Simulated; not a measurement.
# AlFe: density of states by spin

AlFe in the cubic space group Pm3̄m, with a = 2.910 Å. A PBE calculation by the program (a plane-wave cutoff of 420 eV and 14 × 14 × 14 k-points); the density of states was taken on 22 × 22 × 22 k-points. Moments: Fe 0.7 μB, on a single atom of the cell. Other orders can lie lower.

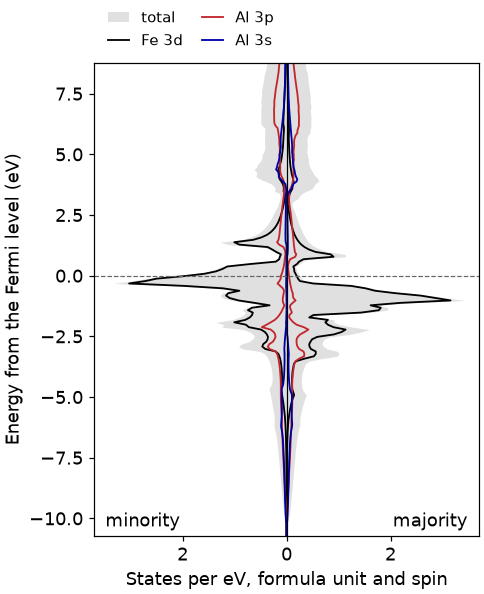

The net spin moment, the surplus of filled majority states, is 0.70 μB per formula unit. At the Fermi level the two spins have 0.25 (majority) and 2.1 (minority) states per eV and formula unit. Minority states prevail there. Averaged over filled and empty states, the Fe 3d states of the two spins are centred at −0.86 and −0.16 eV, an exchange splitting of 0.70 eV. Functionals of this kind give a moment to some metals in which none is measured.

Measured cost: 4.1 s on 4 threads of Intel Xeon Platinum 8581C at 2.10GHz (Emerald Rapids), shared host (SCF, bands and DOS, PBE, spin-polarised, AlFe, 2 atoms, k-mesh 14×14×14, cutoff 420 eV, dense mesh 22×22×22).
